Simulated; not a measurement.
**CH3AlFOSb: single points with varied inputs**

Aim: run CH3AlFOSb under a spread of inputs, and see what each costs and gives.

Computed with an electronic-structure code, Gaussian basis. Level: the settings change from run to run.

### Step 1. The relaxed structure

The structure was relaxed beforehand with PBE0-D4 in a triple-zeta def2 set. Sb takes a core potential in def2 sets; no spin-orbit term is included.

8 atoms, charge 0, spin multiplicity 1.

Atoms are counted from 1 here; the program's logs count them from 0.

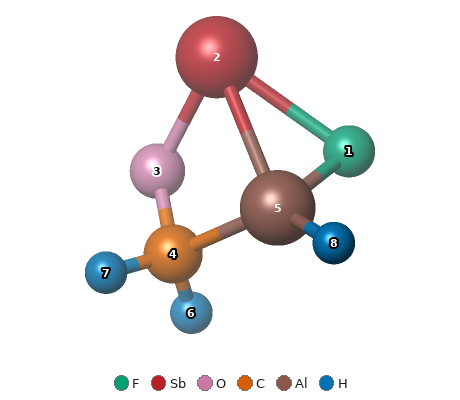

The structure; fluorine teal, antimony red, oxygen pink, carbon orange, aluminium brown, hydrogen blue; atoms are numbered from 1 in the order of the file.

### Step 2. wB97X/ANO-RCC-VTZP

Options: relativity set to scalar.

Input file in.yaml:

```yaml
crystal:
  periodic: [false, false, false]
  atoms:
    - {symbol: F, position_ang: [-1.490577, -1.246006, -0.230450]}
    - {symbol: Sb, position_ang: [0.640107, -2.013469, -0.610807]}
    - {symbol: O, position_ang: [0.916492, -0.209619, -1.289011]}
    - {symbol: C, position_ang: [0.509562, 0.821401, -0.342035]}
    - {symbol: Al, position_ang: [-0.566861, -0.254788, 0.946029]}
    - {symbol: H, position_ang: [-0.047092, 1.576950, -0.908532]}
    - {symbol: H, position_ang: [1.410899, 1.313485, 0.040072]}
    - {symbol: H, position_ang: [-1.280328, -0.044954, 2.338835]}
basis:
  gaussian: {orbitals: ANO-RCC-VTZP}
hamiltonian: {xc: {name: wB97X}, pseudopotentials: {relativity: scalar}}
output: {forces: true}
```

The run is started by

```
$ dft run in.yaml --threads 4 --pin off --events-out ev --progress --plain --max-ram 10444MiB
```

Standard output (excerpt; [...] marks lines left out):

```text
Functional definition: wB97X
  name "wB97X"
  cite "Chai & Head-Gordon, J. Chem. Phys. 128, 084106 (2008) doi:10.1063/1.2834918"
  cite "Becke, J. Chem. Phys. 107, 8554 (1997) doi:10.1063/1.475007"
[...]
  # The coefficients of nought are those of the uniform gas.
[...]
      + exact_x_lr(omega)
[...]
      + integral(e_c_pw_opposite_spin*poly(b97_u_opposite, 1, cos1, cos2, cos3, cos4))
1937 factors; their error is unknown
381 factors; integrals over basis functions are off by at most 9.0e-6 eV
[...]
mean field -188822.21913344 eV, -6939.0885648569 hartree, gradient 4.1e-5 eV, S^2 0.000000; 0 other end points of the search recorded, 0 dependent functions left out
[...]
reference -188822.21906942 eV, -6939.0885625041 hartree; 45, 45 occupied and 189, 189 virtual orbitals, 1937 factors
Total energy: -188822.21906942 eV, -6939.0885625041 hartree
Relativity: scalar
Atom 0 at    -1.490577    -1.246006    -0.230450 Å, force    -0.113651    -0.027091    -0.063348 eV/Å
Atom 1 at     0.640107    -2.013469    -0.610807 Å, force     0.079289    -0.007630    -0.020662 eV/Å
Atom 2 at     0.916492    -0.209619    -1.289011 Å, force     0.010340    -0.133791    -0.018352 eV/Å
Atom 3 at     0.509562     0.821401    -0.342035 Å, force    -0.044361     0.166490     0.093541 eV/Å
Atom 4 at    -0.566861    -0.254788     0.946029 Å, force     0.000037     0.104976     0.080629 eV/Å
Atom 5 at    -0.047092     1.576950    -0.908532 Å, force     0.040156    -0.055918     0.054245 eV/Å
Atom 6 at     1.410899     1.313485     0.040072 Å, force    -0.055991    -0.026650    -0.032463 eV/Å
Atom 7 at    -1.280328    -0.044954     2.338835 Å, force     0.084182    -0.020386    -0.093589 eV/Å
Dipole moment:     0.230285    -0.182150     0.249437 e Å
```

Wall time 28 s (4 threads of Arm Neoverse V2, shared host); peak memory 1.4 GiB.

Largest force 0.196 eV/Å, dipole 1.85 D.

### Step 3. revPBE/def2-SVPD

Set apart from the defaults: atoms shaken by 0.15 Å, high accuracy.

Input file in.yaml:

```yaml
crystal:
  periodic: [false, false, false]
  atoms:
    - {symbol: F, position_ang: [-1.468721, -1.237207, -0.219539]}
    - {symbol: Sb, position_ang: [0.524163, -2.072590, -0.771080]}
    - {symbol: O, position_ang: [0.968592, -0.289405, -1.252597]}
    - {symbol: C, position_ang: [0.305363, 0.999560, -0.294342]}
    - {symbol: Al, position_ang: [-0.433316, -0.324415, 1.231628]}
    - {symbol: H, position_ang: [-0.044664, 1.652980, -0.719924]}
    - {symbol: H, position_ang: [1.430366, 1.282204, -0.094216]}
    - {symbol: H, position_ang: [-1.295348, -0.155436, 1.926875]}
basis:
  gaussian: {orbitals: def2-SVPD}
hamiltonian: {xc: {name: revPBE}}
accuracy: high
```

The command is unchanged.

Standard output:

```text
Functional definition: revPBE
  name "revPBE"
  cite "Zhang & Yang, Phys. Rev. Lett. 80, 890 (1998) doi:10.1103/PhysRevLett.80.890"
  cite "Perdew, Burke & Ernzerhof, Phys. Rev. Lett. 77, 3865 (1996) doi:10.1103/PhysRevLett.77.3865"
  parameter kappa = 1.245
  parameter beta = 0.06672455060314922
  exchange = pbe_x(kappa = kappa, mu = beta*pi^2/3)
  correlation = pbe_c(beta = beta)
3046 factors; integrals over basis functions are off by at most 3.5e-9 eV
mean field evaluation 1: about -18941.8536 eV, gradient 1.1e2 eV
mean field evaluation 2: about -18498.4095 eV, gradient 3.0e2 eV
mean field evaluation 4: about -18918.6736 eV, gradient 1.5e2 eV
mean field evaluation 8: about -18970.5825 eV, gradient 1.6e0 eV
mean field evaluation 16: about -18970.5861 eV, gradient 1.6e-3 eV
mean field -18970.58614238 eV, -697.1561820075 hartree, gradient 2.2e-8 eV, S^2 0.000000; 0 other end points of the search recorded, 0 dependent functions left out
reference -18970.58614782 eV, -697.1561822073 hartree; 31, 31 occupied and 115, 115 virtual orbitals, 3046 factors
Total energy: -18970.58614782 eV, -697.1561822073 hartree
```

It took 4.9 s on 4 threads of Arm Neoverse V2, shared host; peak memory 0.58 GiB.

### Step 4. revPBE0/def2-TZVPD

Options: charge -1, multiplicity 2, a point charge of -1.00 e beside it, D3(BJ) with three-body dispersion, relativity set to scalar.

Input file in.yaml:

```yaml
crystal:
  periodic: [false, false, false]
  atoms:
    - {symbol: F, position_ang: [-1.490577, -1.246006, -0.230450]}
    - {symbol: Sb, position_ang: [0.640107, -2.013469, -0.610807]}
    - {symbol: O, position_ang: [0.916492, -0.209619, -1.289011]}
    - {symbol: C, position_ang: [0.509562, 0.821401, -0.342035]}
    - {symbol: Al, position_ang: [-0.566861, -0.254788, 0.946029]}
    - {symbol: H, position_ang: [-0.047092, 1.576950, -0.908532]}
    - {symbol: H, position_ang: [1.410899, 1.313485, 0.040072]}
    - {symbol: H, position_ang: [-1.280328, -0.044954, 2.338835]}
basis:
  gaussian: {orbitals: def2-TZVPD, point_charges: [{charge: -1.00, position_ang: [4.450, -0.383, 0.244]}]}
total_charge: -1
magnetization: {spin_polarized: true, initial_magnetization: 1}
hamiltonian: {xc: {name: revPBE0}, dispersion: d3bjatm, pseudopotentials: {relativity: scalar}}
output: {forces: true}
```

Launched as before.

Standard output (excerpt; [...] marks lines left out):

```text
Functional definition: revPBE0
  name "revPBE0"
  cite "Zhang & Yang, Phys. Rev. Lett. 80, 890 (1998) doi:10.1103/PhysRevLett.80.890"
  cite "Adamo & Barone, J. Chem. Phys. 110, 6158 (1999) doi:10.1063/1.478522"
  cite "Perdew, Burke & Ernzerhof, Phys. Rev. Lett. 77, 3865 (1996) doi:10.1103/PhysRevLett.77.3865"
[...]
1485 factors; their error is unknown
[...]
mean field -18997.65878167 eV, -698.1510831508 hartree, gradient 4.0e-5 eV, S^2 0.756999; 5 other end points of the search recorded, 0 dependent functions left out
[...]
reference -18997.65883489 eV, -698.1510851066 hartree; 32, 31 occupied and 211, 212 virtual orbitals, 1485 factors
Total energy: -18998.07845208 eV, -698.1665057539 hartree
Relativity: scalar
Atom 0 at    -1.490577    -1.246006    -0.230450 Å, force    -2.427607     1.357478     0.372088 eV/Å
Atom 1 at     0.640107    -2.013469    -0.610807 Å, force     2.109075    -2.382410     0.369476 eV/Å
Atom 2 at     0.916492    -0.209619    -1.289011 Å, force    -0.459168     1.721504    -0.106724 eV/Å
Atom 3 at     0.509562     0.821401    -0.342035 Å, force     0.187969    -0.160458    -0.493360 eV/Å
Atom 4 at    -0.566861    -0.254788     0.946029 Å, force     0.632382    -1.183545    -0.653655 eV/Å
Atom 5 at    -0.047092     1.576950    -0.908532 Å, force    -0.165515     0.275871    -0.147321 eV/Å
Atom 6 at     1.410899     1.313485     0.040072 Å, force     0.099315    -0.080874     0.098941 eV/Å
Atom 7 at    -1.280328    -0.044954     2.338835 Å, force    -0.343182     0.330262     0.437318 eV/Å
Dipole moment:     0.721487     0.219623     0.097340 e Å
```

It took 13 s on 4 threads of Arm Neoverse V2, shared host; peak memory 0.97 GiB.

Largest force 3.203 eV/Å, ⟨S²⟩ 0.757.

### Step 5. B3LYP/def2-TZVPP

This run has unrestricted orbitals, D3(BJ) with three-body dispersion.

in.yaml: that of step 4 with these lines changed.

```diff
@@ -12,6 +12,5 @@
 basis:
-  gaussian: {orbitals: def2-TZVPD, point_charges: [{charge: -1.00, position_ang: [4.450, -0.383, 0.244]}]}
-total_charge: -1
-magnetization: {spin_polarized: true, initial_magnetization: 1}
-hamiltonian: {xc: {name: revPBE0}, dispersion: d3bjatm, pseudopotentials: {relativity: scalar}}
+  gaussian: {orbitals: def2-TZVPP}
+magnetization: {spin_polarized: true, initial_magnetization: 0}
+hamiltonian: {xc: {name: B3LYP}, dispersion: d3bjatm}
 output: {forces: true}
```

Same command.

Standard output (excerpt; [...] marks lines left out):

```text
Functional definition: B3LYP
  name "B3LYP"
  cite "Stephens, Devlin, Chabalowski & Frisch, J. Phys. Chem. 98, 11623 (1994) doi:10.1021/j100096a001"
  cite "Becke, Phys. Rev. A 38, 3098 (1988) doi:10.1103/PhysRevA.38.3098"
  cite "Lee, Yang & Parr, Phys. Rev. B 37, 785 (1988) doi:10.1103/PhysRevB.37.785"
  cite "Vosko, Wilk & Nusair, Can. J. Phys. 58, 1200 (1980) doi:10.1139/p80-159"
[...]
1393 factors; their error is unknown
[...]
mean field -18990.72573628 eV, -697.8962984319 hartree, gradient 2.6e-5 eV, S^2 0.000000; 1 other end points of the search recorded, 0 dependent functions left out
[...]
reference -18990.72600848 eV, -697.8963084353 hartree; 31, 31 occupied and 196, 196 virtual orbitals, 1393 factors
Total energy: -18991.10556069 eV, -697.9102567218 hartree
Atom 0 at    -1.490577    -1.246006    -0.230450 Å, force    -0.189270     0.006907     0.002983 eV/Å
Atom 1 at     0.640107    -2.013469    -0.610807 Å, force     0.170979    -0.517322    -0.025222 eV/Å
Atom 2 at     0.916492    -0.209619    -1.289011 Å, force     0.142011     0.079841    -0.294718 eV/Å
Atom 3 at     0.509562     0.821401    -0.342035 Å, force    -0.049106     0.385317     0.170138 eV/Å
Atom 4 at    -0.566861    -0.254788     0.946029 Å, force    -0.106789     0.116322     0.231436 eV/Å
Atom 5 at    -0.047092     1.576950    -0.908532 Å, force     0.042242    -0.042555     0.037767 eV/Å
Atom 6 at     1.410899     1.313485     0.040072 Å, force    -0.057806    -0.023569    -0.028559 eV/Å
Atom 7 at    -1.280328    -0.044954     2.338835 Å, force     0.047739    -0.004940    -0.093824 eV/Å
Dipole moment:     0.226657    -0.169684     0.209976 e Å
```

Run time: 8 s. Hardware: 4 threads of Arm Neoverse V2, shared host; peak memory 0.82 GiB.

Largest force 0.545 eV/Å, dipole 1.69 D, ⟨S²⟩ 0.000.

### Step 6. r2SCAN/def2-TZVPD

Set apart from the defaults: charge +1, multiplicity 2, rVV10 dispersion.

in.yaml: that of step 5 with these lines changed.

```diff
@@ -12,5 +12,6 @@
 basis:
-  gaussian: {orbitals: def2-TZVPP}
-magnetization: {spin_polarized: true, initial_magnetization: 0}
-hamiltonian: {xc: {name: B3LYP}, dispersion: d3bjatm}
+  gaussian: {orbitals: def2-TZVPD}
+total_charge: 1
+magnetization: {spin_polarized: true, initial_magnetization: 1}
+hamiltonian: {xc: {name: r2SCAN}, dispersion: rvv10}
 output: {forces: true}
```

Launched as before.

Standard output (excerpt; [...] marks lines left out):

```text
Functional definition: r2SCAN+rVV10
  name "r2SCAN+rVV10"
  cite "Furness, Kaplan, Ning, Perdew & Sun, J. Phys. Chem. Lett. 11, 8208 (2020) doi:10.1021/acs.jpclett.0c02405"
  cite "Furness, Kaplan, Ning, Perdew & Sun, J. Phys. Chem. Lett. 11, 9248 (2020) doi:10.1021/acs.jpclett.0c03077"
  cite "Vydrov & Van Voorhis, J. Chem. Phys. 133, 244103 (2010) doi:10.1063/1.3521275"
  cite "Sabatini, Gorni & de Gironcoli, Phys. Rev. B 87, 041108(R) (2013) doi:10.1103/PhysRevB.87.041108"
  cite "Ning et al., Phys. Rev. B 106, 075422 (2022) doi:10.1103/PhysRevB.106.075422"
  parent "r2scan"
[...]
1385 factors; their error is unknown
[...]
mean field -18976.71090288 eV, -697.3812628042 hartree, gradient 5.2e-5 eV, S^2 0.756125; 1 other end points of the search recorded, 0 dependent functions left out
[...]
reference -18976.71092718 eV, -697.3812636971 hartree; 31, 30 occupied and 212, 213 virtual orbitals, 1385 factors
Total energy: -18976.71092718 eV, -697.3812636971 hartree
Atom 0 at    -1.490577    -1.246006    -0.230450 Å, force     1.197470    -0.311810     0.342952 eV/Å
Atom 1 at     0.640107    -2.013469    -0.610807 Å, force    -0.029772     0.439927    -1.221533 eV/Å
Atom 2 at     0.916492    -0.209619    -1.289011 Å, force     0.466420    -1.094793    -0.586506 eV/Å
Atom 3 at     0.509562     0.821401    -0.342035 Å, force     0.193237    -0.167826     0.472585 eV/Å
Atom 4 at    -0.566861    -0.254788     0.946029 Å, force    -1.865606     1.666015     1.014330 eV/Å
Atom 5 at    -0.047092     1.576950    -0.908532 Å, force    -0.197360    -0.145715     0.071248 eV/Å
Atom 6 at     1.410899     1.313485     0.040072 Å, force    -0.002765    -0.161746     0.035565 eV/Å
Atom 7 at    -1.280328    -0.044954     2.338835 Å, force     0.238376    -0.224051    -0.128641 eV/Å
Dipole moment:     0.273180    -0.070252     0.336283 e Å
```

It took 16 s on 4 threads of Arm Neoverse V2, shared host; peak memory 0.52 GiB.

Largest force 2.699 eV/Å, ⟨S²⟩ 0.756.

(Continued in part 2 of 2.)
